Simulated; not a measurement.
**Cost against accuracy in the optics of ZnH2S2 (model structure)**

Settings are changed, step by step, from a base run on ZnH2S2 (model structure). The structure is a model built here, which may or may not match a known phase.

Program: an electronic-structure code. Level of theory: DFT, PBE, plane-wave PAW, default files, scalar-relativistic, independent-particle optical response without local fields. Results are calculated unless marked as measured.

## 1. Set-up

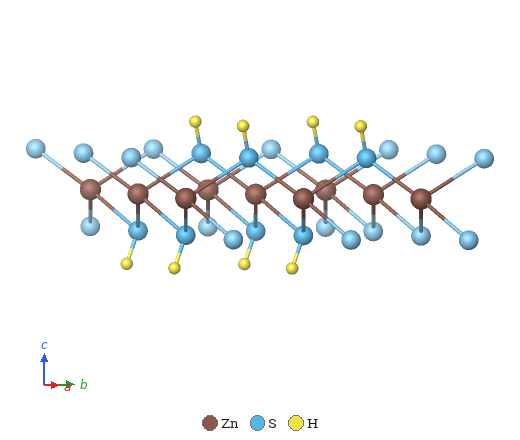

The starting structure, seen from the side, with the c axis up (zinc brown, sulfur blue, hydrogen yellow). 2×2×1 cells are drawn. Some periodic images of atoms are drawn too.

The cell holds 5 atoms: 1 Zn, 2 S and 2 H. Its edges and angles: a = 3.942 Å, b = 3.942 Å, c = 33.445 Å, α = 90.0°, β = 90.0°, γ = 62.1°. All O replaced by S in a single layer of ZnH2O2. Vacuum lies along c. The height across the vacuum is the one that the program set for its solve, not the one typed.

## 2. Relaxation

Spectra hang on bond lengths, so the cell is first brought to its minimum.

This step: DFT, PBE, plane-wave PAW, default files, scalar-relativistic, relaxation.

input.yaml

```yaml
crystal:
  lattice:
    - [3.94244933, 0.0, 0.0]
    - [1.84706976, 3.48299298, 0.0]
    - [0.0, 0.0, 19.94594595]
  atoms:
    - { symbol: Zn, position: [0.0, 0.0, 0.5] }
    - { symbol: S, position: [0.35862698, 0.25933298, 0.43365282] }
    - { symbol: S, position: [0.74066702, 0.64137302, 0.56634718] }
    - { symbol: H, position: [0.46454959, 0.12078159, 0.37910964] }
    - { symbol: H, position: [0.87921841, 0.53545041, 0.62089036] }
  periodic: [true, true, false]
kpoints:
  mp_grid: { grid: [8, 8, 1] }
scf:
  occupations: { method: fermi_dirac, width: 0.05 }
hamiltonian:
  xc: pbe
  pseudopotentials: { kind: paw }
output:
  forces: true
  stress: true
relax:
  f_tol: 0.02
  max_steps: 50
  cell: {}
```

On the command line:

```
> dft run input.yaml --threads 4 --pin off --max-ram 8192MiB --backend cpu --events-out ev --progress --plain --runs-dir out
```

Numbers of over 12 decimals in the logs are rounded to 6 here.

Output:

```text
[...]
cell:  # Å, volume = 495.6391 Å³
    - [3.741855, -0.905124, 0]
    - [0.953449, 3.729834, 0]
    - [0, 0, 33.445090]
  atoms:
    - { symbol: Zn, position: [-0.160703, 0.160703, 0.298189] }
    - { symbol: S, position: [0.337877, 0.201286, 0.257321] }
    - { symbol: S, position: [0.798714, 0.662123, 0.339058] }
    - { symbol: H, position: [0.342868, -0.124306, 0.241690] }
    - { symbol: H, position: [1.124306, 0.657132, 0.354689] }
[key lines of the parts left out:]
SCF converged after 8 iterations
Free energy (F): -5156.920598 eV
Fermi energy:    -4.381222 eV
P = ½ c Tr σ = 0.0016 N/m
```

The job ended after 46 s (4 threads of Intel Xeon 6975P-C (Granite Rapids), shared host; peak memory 0.78 GiB).

With the open boundary the program solves in a cell lengthened to 33.4 Å along the normal; volumes below are of that cell.

Step by step:

```csv
step,energy less that of the first step (eV),largest force component (eV/Å),volume (Å³)
1,0.0000,5.6749,459.25
2,-0.7383,1.6075,457.59
3,-0.8268,0.6675,454.79
4,-0.9460,0.4051,452.77
5,-1.0555,0.3325,453.32
6,-1.1444,0.8331,454.23
7,-1.2889,0.4566,462.10
8,-1.3967,0.1882,468.83
9,-1.4483,0.1178,471.54
10,-1.4870,0.2917,474.82
11,-1.4970,0.0678,481.92
12,-1.4587,0.6118,473.48
13,-1.4980,0.0399,479.52
14,-1.4991,0.0104,479.80
15*,-1.5334,0.0126,479.80
16,-1.5488,0.0303,485.53
17,-1.5588,0.1033,493.07
18,-1.5598,0.0284,495.79
19,-1.5600,0.0180,495.64
20*,-1.5626,0.0183,495.64
```

Relaxation steps marked * repeat the geometry before them on a plane-wave basis chosen anew for their cell, so energy and pressure can jump there. Relaxation step 12 was tried and not accepted.

The run keeps the 2 symmetry operations that it works with, so distortions that break them were not tested.

```csv
cell as run,before,after,change
a (Å),3.942,3.850,-2.4 %
b (Å),3.942,3.850,-2.4 %
γ (°),62.06,89.26,+43.8 %
```

The atoms that moved most (Å, along periodic axes as changes of fractional coordinates times the final cell, across vacuum about the mean position):

```csv
atom,dx,dy,dz,length
H5,1.033,0.232,-0.522,1.180
H4,-0.689,-0.804,0.522,1.180
Zn1,-0.448,0.745,0.000,0.869
S2,-0.133,-0.198,-0.044,0.242
S3,0.237,0.025,0.044,0.242
```

The relaxed structure:

```xyz
5
Lattice="3.7419 -0.9051 0.0000 0.9534 3.7298 0.0000 0.0000 0.0000 33.4451" Properties=species:S:1:pos:R:3
Zn   -0.4481    0.7449    9.9730
S     1.4562    0.4449    8.6061
S     3.6200    1.7467   11.3398
H     1.1644   -0.7740    8.0834
H     4.8335    1.4334   11.8626
```

The relaxation ends with a largest force component of 0.018 eV/Å.

## 3. Spectrum

The spectrum is a sum over vertical transitions between filled and empty bands at the fixed density, so many empty bands are needed.

This step: DFT, PBE, plane-wave PAW, default files, scalar-relativistic, independent-particle optical response without local fields.

input.yaml

```yaml
crystal:
  lattice:
    - [3.741854719, -0.9051240989, 0.0]
    - [0.9534493689, 3.7298338668, 0.0]
    - [0.0, 0.0, 18.78]
  atoms:
    - { symbol: Zn, position: [-0.1607028097, 0.1607028097, 0.5] }
    - { symbol: S, position: [0.3378773994, 0.2012861761, 0.427217168] }
    - { symbol: S, position: [0.7987138239, 0.6621226006, 0.572782832] }
    - { symbol: H, position: [0.3428675981, -0.1243059882, 0.399381214] }
    - { symbol: H, position: [1.1243059882, 0.6571324019, 0.600618786] }
kpoints:
  mp_grid: { grid: [7, 7, 1] }
scf:
  occupations: { method: fixed }
hamiltonian:
  xc: pbe
  pseudopotentials: { kind: paw }
output:
  optics:
    e_range: [0, 10]
    de: 0.05
    sigma: 0.1
    nscf_kmesh: { grid: [10, 10, 1] }
    bands: { spectra_wanted_up_to: 10 }
```

Output:

```text
[...]
Crystal: 5 atoms, lattice volume = 278.310 Å³
Basis set: ecut = 420 eV, 5479 PW (Γ)
Bands: 18, of which v1, the nominal top of the filled ones, is band 13 counted from 1 (12 counted from 0)
[...]
k-points: 16 of 49 (time reversal used)
[...]
SCF 1 converged in 10 iterations: F = -5156.920467 eV  dr2 = 1.60e-12
[...]
SCF converged after 10 iterations
Free energy (F): -5156.920467 eV
[...]
Fermi energy:    -3.706060 eV
[...]
(head of the table of spectra)
# eps_inf(xx yy zz) = 2.083051 2.077671 1.917584
# eps_inf_bands = all
# eps_inf_summed_bands(xx yy zz) = 2.054600 2.049229 1.885547
# eps_inf_completed(xx yy zz) = 2.083051 2.077671 1.917584
# k_sum = mesh_cells
# eps2_relative_error = 0.0019
# eps_inf_relative_error = 0.0048
# f_sum_n_eff(xx yy zz) = 13.549441 13.552692 13.166175 of n_electrons = 26.000000
# f_sum_n_eff_momentum_only(xx yy zz) = 15.777567 15.784229 15.278790
# n_bands = 38
# n_bands_set_by = photon_energy
# valid_up_to_ev = 13.915106
# evaluated_top_ev = 29.250000
# all_electron_strengths = true
# band_completion = completed
# lanczos_steps = 10
# wanted_up_to_ev = 10.000000
# change_inside_cells = 0.0010 (estimated)
```

The job ended after 12 s (4 threads; peak memory 0.93 GiB; 46 s of CPU time).

Read-outs, printed or worked out from the files:

- static polarisability along x: 1.619 Å
- onset (0.5 % absorbance, or the direct gap if higher): 3.773 eV
- strongest absorbance peak: 7.802 eV
- peak absorbance: 13.87 %
- least direct gap on the mesh: 3.755 eV
- bands summed: 38
- spectra valid up to: 13.92 eV
- program's estimate of the k-sum error in Im epsilon: 0.19 %
- electrons in the f-sum: 13.55

The absorbance of the free sheet has structure finer than the step of the table below, so its rows give means over 1 eV, whole bins alone (the curve runs from 0 to 10 eV). Peaks (eV: height): E ∥ x 4.8: 10.7, 6.2: 11.7, 6.6: 11.5, 7.8: 13.9; E ∥ y 4.8: 11.2, 6.6: 13.7, 7.8: 12.7.

Absorbance of the free sheet against photon energy; means over each step:

```csv
photon energy (eV),E ∥ x (%),E ∥ y (%)
3,0,0
4,1.12,1.08
5,7.69,7.46
6,9.18,9.26
7,10.1,10.3
8,12.2,11.5
9,9.28,9.79
```

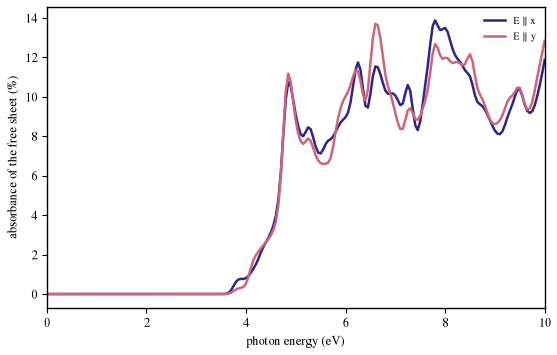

Absorbance of the free sheet, plotted against photon energy.

## 4. Line width, 0.3 eV

Only the lines' width or shape changes, not the transitions.

Changes to input.yaml since step 3:

```diff
@@ -22,3 +22,3 @@
     de: 0.05
-    sigma: 0.1
+    sigma: 0.3
     nscf_kmesh: { grid: [10, 10, 1] }
```

Output:

```text
[...]
Crystal: 5 atoms, lattice volume = 278.310 Å³
Basis set: ecut = 420 eV, 5479 PW (Γ)
Bands: 18, of which v1, the nominal top of the filled ones, is band 13 counted from 1 (12 counted from 0)
[...]
k-points: 16 of 49 (time reversal used)
[...]
SCF 1 converged in 10 iterations: F = -5156.920467 eV  dr2 = 1.60e-12
[...]
SCF converged after 10 iterations
Free energy (F): -5156.920467 eV
[...]
Fermi energy:    -3.706060 eV
[...]
(head of the table of spectra)
# eps_inf(xx yy zz) = 2.084161 2.078765 1.918257
# eps_inf_bands = all
# eps_inf_summed_bands(xx yy zz) = 2.057809 2.052413 1.889306
# eps_inf_completed(xx yy zz) = 2.084161 2.078765 1.918257
# k_sum = mesh_cells
# eps2_relative_error = 0.0004
# eps_inf_relative_error = 0.0049
# f_sum_n_eff(xx yy zz) = 13.691281 13.693250 13.362992 of n_electrons = 26.000000
# f_sum_n_eff_momentum_only(xx yy zz) = 15.971562 15.976504 15.551069
# n_bands = 40
# n_bands_set_by = photon_energy
# valid_up_to_ev = 13.831427
# evaluated_top_ev = 30.500000
# all_electron_strengths = true
# band_completion = completed
# lanczos_steps = 9
# wanted_up_to_ev = 10.000000
# change_inside_cells = 0.0007 (estimated)
```

Wall time 12 s (4 threads); peak memory 0.91 GiB; 47 s of CPU time.

Numbers from this step:

| Quantity | Value |
| --- | --- |
| static polarisability along x | 1.620 Å |
| onset (0.5 % absorbance, or the direct gap if higher) | 3.795 eV |
| strongest absorbance peak | 7.962 eV |
| peak absorbance | 12.90 % |
| bands summed | 40 |
| spectra valid up to | 13.83 eV |
| program's estimate of the k-sum error in Im epsilon | 0.04 % |
| electrons in the f-sum | 13.69 |

The absorbance of the free sheet, E ∥ x has structure finer than the step of the table below, so its rows give means over 0.5 eV, whole bins alone (the curve runs from 0 to 10 eV). Peaks (eV: height): base run 4.85: 10.7, 6.25: 11.7, 6.60: 11.5, 7.80: 13.9; line width, 0.3 eV 7.95: 12.9.

The runs together, line E ∥ x. Table of absorbance of the free sheet, E ∥ x by photon energy; means over each step:

```csv
photon energy (eV),base run (%),"line width, 0.3 eV (%)"
3.0,0,9.1e-4
3.5,0.0463,0.131
4.0,0.959,1.05
4.5,3.63,4.15
5.0,9.12,8.31
5.5,7.68,7.93
6.0,9.38,9.28
6.5,10.7,10.6
7.0,10.1,10.2
7.5,10.2,10.6
8.0,13.1,12.6
8.5,10.8,10.8
9.0,8.63,9.01
9.5,9.68,9.63
```

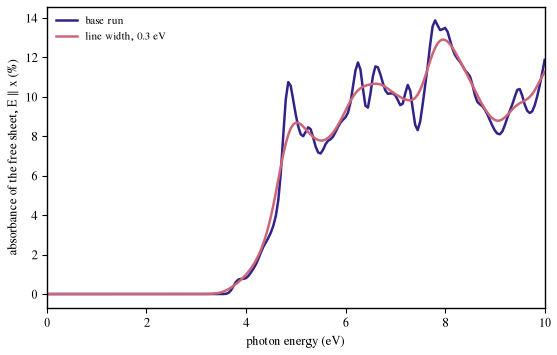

Absorbance of the free sheet, E ∥ x against photon energy.

The static polarisability stays at 1.62 Å, the least direct gap stays at 3.75 eV, the onset goes from 3.77 to 3.80 eV and the strongest peak goes from 7.80 to 7.96 eV, at about the same cost.

## 5. Uniaxial strain, x +4.0 %

How does the response follow a deformation of the cell?

Changes to input.yaml since step 4:

```diff
@@ -2,4 +2,4 @@
   lattice:
-    - [3.741854719, -0.9051240989, 0.0]
-    - [0.9534493689, 3.7298338668, 0.0]
+    - [3.8915289078, -0.9051240989, 0.0]
+    - [0.9915873436, 3.7298338668, 0.0]
     - [0.0, 0.0, 18.78]
@@ -22,3 +22,3 @@
     de: 0.05
-    sigma: 0.3
+    sigma: 0.1
     nscf_kmesh: { grid: [10, 10, 1] }
```

Output:

```text
[...]
Crystal: 5 atoms, lattice volume = 289.442 Å³
Basis set: ecut = 420 eV, 5701 PW (Γ)
Bands: 18, of which v1, the nominal top of the filled ones, is band 13 counted from 1 (12 counted from 0)
[...]
k-points: 25 of 49 (time reversal used)
[...]
SCF 1 converged in 10 iterations: F = -5156.870129 eV  dr2 = 8.98e-12
[...]
SCF converged after 10 iterations
Free energy (F): -5156.870129 eV
[...]
Fermi energy:    -3.830050 eV
[...]
(head of the table of spectra)
# eps_inf(xx yy zz) = 2.102384 2.051211 1.904014
# eps_inf_bands = all
# eps_inf_summed_bands(xx yy zz) = 2.073621 2.022732 1.871443
# eps_inf_completed(xx yy zz) = 2.102384 2.051211 1.904014
# k_sum = mesh_cells
# eps2_relative_error = 0.0013
# eps_inf_relative_error = 0.0049
# f_sum_n_eff(xx yy zz) = 13.454420 13.488532 13.047428 of n_electrons = 26.000000
# f_sum_n_eff_momentum_only(xx yy zz) = 15.660985 15.689922 15.125061
# n_bands = 38
# n_bands_set_by = photon_energy
# valid_up_to_ev = 13.692323
# evaluated_top_ev = 28.750000
# all_electron_strengths = true
# band_completion = completed
# lanczos_steps = 10
# wanted_up_to_ev = 10.000000
# change_inside_cells = 0.0010 (estimated)
```

It took 21 s on 4 threads; peak memory 1.2 GiB; 79 s of CPU time.

This step gave:

- static polarisability along x: 1.647 Å
- onset (0.5 % absorbance, or the direct gap if higher): 3.649 eV
- strongest absorbance peak: 7.745 eV
- peak absorbance: 15.25 %
- least direct gap on the mesh: 3.568 eV
- bands summed: 38
- spectra valid up to: 13.69 eV
- program's estimate of the k-sum error in Im epsilon: 0.13 %
- electrons in the f-sum: 13.45

The atoms keep their fractional positions in the strained cell; they aren't relaxed.

The absorbance of the free sheet, E ∥ x has structure finer than the step of the table below, so its rows give means over 0.5 eV, whole bins alone (the curve runs from 0 to 10 eV). Peaks (eV: height): base run 4.85: 10.7, 6.25: 11.7, 6.60: 11.5, 7.80: 13.9; uniaxial strain, x +4.0 % 4.70: 11.4, 6.10: 11.3, 6.80: 11.0, 7.75: 15.2.

The runs together, line E ∥ x. Table of absorbance of the free sheet, E ∥ x by photon energy; means over each step:

```csv
photon energy (eV),base run (%),"uniaxial strain, x +4.0 % (%)"
3.0,0,0
3.5,0.0463,0.207
4.0,0.959,1.49
4.5,3.63,6.90
5.0,9.12,8.59
5.5,7.68,7.50
6.0,9.38,9.73
6.5,10.7,8.66
7.0,10.1,9.21
7.5,10.2,11.4
8.0,13.1,13.3
8.5,10.8,9.05
9.0,8.63,7.79
9.5,9.68,9.00
```

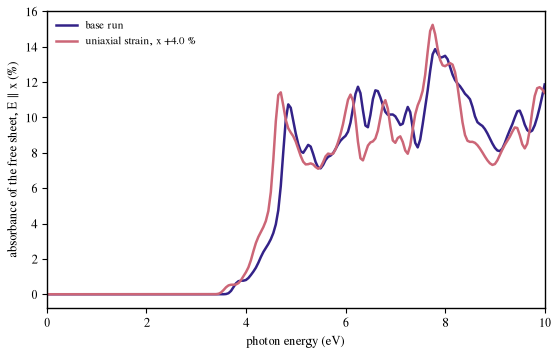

Absorbance of the free sheet, E ∥ x against photon energy.

The static polarisability goes from 1.62 to 1.65 Å, the least direct gap goes from 3.75 to 3.57 eV, the onset goes from 3.77 to 3.65 eV and the strongest peak goes from 7.80 to 7.74 eV, at 1.7 times the base run's time.

## 6. A changed input

In this try the input is made faulty on purpose, to show what that does.

Changes to input.yaml since step 5:

```diff
@@ -2,4 +2,4 @@
   lattice:
-    - [3.8915289078, -0.9051240989, 0.0]
-    - [0.9915873436, 3.7298338668, 0.0]
+    - [3.741854719, -0.9051240989, 0.0]
+    - [0.9534493689, 3.7298338668, 0.0]
     - [0.0, 0.0, 18.78]
@@ -14,3 +14,5 @@
 scf:
-  occupations: { method: fixed }
+  occupations: { method: fermi_dirac, width: 0.3 }
+  n_extra_bands: 0
+  max_iter: 75
 hamiltonian:
```

Output:

```text
Error: inconsistent input (scf.n_extra_bands, scf.occupations.method): n_bands = 13 leaves no empty band above the 13 bands per channel that the deck's 26 electrons occupy, and the occupations search for the Fermi level (a smearing at a finite width, or tetrahedra): a level found among occupied bands alone can fill a metal as an insulator; raise scf.n_extra_bands until at least 14 bands are solved (omitted, it auto-derives to 22) (see scf.n_extra_bands in the input reference)
```

Wall time 0.04 s (4 threads); peak memory 0.095 GiB.

The run ended with an error.

The program's message: “Error: inconsistent input (scf.n_extra_bands, scf.occupations.method): n_bands = 13 leaves no empty band above the 13 bands per channel that the deck's 26 electrons occupy, and the occupations search …”

The change that led to it: scf.n_extra_bands = 0 and scf.occupations = {"method": "fermi_dirac", "width": 0.3}.

The base run's input doesn't have this fault.

## 7. Functional PBEsol

The cell stays as it is, so only the potential changes with the functional.

This step: DFT, PBEsol, plane-wave PAW, default files, scalar-relativistic, independent-particle optical response without local fields.

Changes to input.yaml since step 6:

```diff
@@ -14,7 +14,5 @@
 scf:
-  occupations: { method: fermi_dirac, width: 0.3 }
-  n_extra_bands: 0
-  max_iter: 75
+  occupations: { method: fixed }
 hamiltonian:
-  xc: pbe
+  xc: pbesol
   pseudopotentials: { kind: paw }
```

Output:

```text
[...]
Crystal: 5 atoms, lattice volume = 278.310 Å³
Basis set: ecut = 420 eV, 5479 PW (Γ)
Bands: 18, of which v1, the nominal top of the filled ones, is band 13 counted from 1 (12 counted from 0)
[...]
k-points: 16 of 49 (time reversal used)
[...]
SCF 1 converged in 10 iterations: F = -5083.919576 eV  dr2 = 3.25e-12
[...]
SCF converged after 10 iterations
Free energy (F): -5083.919576 eV
[...]
Fermi energy:    -3.719803 eV
[...]
(head of the table of spectra)
# eps_inf(xx yy zz) = 2.113536 2.107867 1.932318
# eps_inf_bands = all
# eps_inf_summed_bands(xx yy zz) = 2.085352 2.079684 1.900683
# eps_inf_completed(xx yy zz) = 2.113536 2.107867 1.932318
# k_sum = mesh_cells
# eps2_relative_error = 0.0019
# eps_inf_relative_error = 0.0047
# f_sum_n_eff(xx yy zz) = 13.588977 13.591840 13.222220 of n_electrons = 26.000000
# f_sum_n_eff_momentum_only(xx yy zz) = 15.825353 15.832082 15.353439
# n_bands = 38
# n_bands_set_by = photon_energy
# valid_up_to_ev = 13.940919
# evaluated_top_ev = 29.300000
# all_electron_strengths = true
# band_completion = completed
# lanczos_steps = 10
# wanted_up_to_ev = 10.000000
# change_inside_cells = 0.0009 (estimated)
```

Elapsed: 12 s, on 4 threads; peak memory 0.92 GiB; 46 s of CPU time.

Numbers from this step:

* static polarisability along x: 1.664 Å
* onset (0.5 % absorbance, or the direct gap if higher): 3.710 eV
* strongest absorbance peak: 7.884 eV
* peak absorbance: 14.39 %
* least direct gap on the mesh: 3.695 eV
* spectra valid up to: 13.94 eV
* program's estimate of the k-sum error in Im epsilon: 0.19 %
* electrons in the f-sum: 13.59

The absorbance of the free sheet, E ∥ x has structure finer than the step of the table below, so its rows give means over 1 eV, whole bins alone (the curve runs from 0 to 10 eV). Peaks (eV: height): base run 4.8: 10.7, 6.2: 11.7, 6.6: 11.5, 7.8: 13.9; functional PBEsol 4.8: 11.0, 6.2: 12.2, 6.6: 11.7, 7.9: 14.4.

The runs together, line E ∥ x. Table of absorbance of the free sheet, E ∥ x by photon energy; means over each step:

```csv
photon energy (eV),base run (%),functional PBEsol (%)
3,0,7.5e-5
4,1.12,1.33
5,7.69,8.10
6,9.18,9.43
7,10.1,10.5
8,12.2,12.4
9,9.28,9.09
```

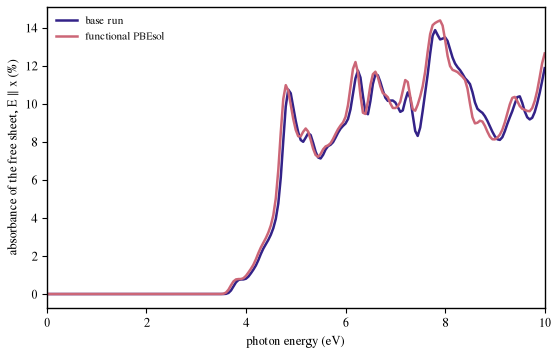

Absorbance of the free sheet, E ∥ x against photon energy.

The static polarisability goes from 1.62 to 1.66 Å, the least direct gap goes from 3.75 to 3.69 eV, the onset goes from 3.77 to 3.71 eV and the strongest peak goes from 7.80 to 7.88 eV, at about the same cost.

(Continued in part 2 of 2.)

[Logs are printed without paths, hosts, clocks, repeated set-up lines and the standing remarks that a program may print on its own settings, such as how far it seeks lower states.]

[Hosts, paths, dates, database ids (printed as entryN), source tags and the programs' standing remarks are cut or masked in the printed files.]
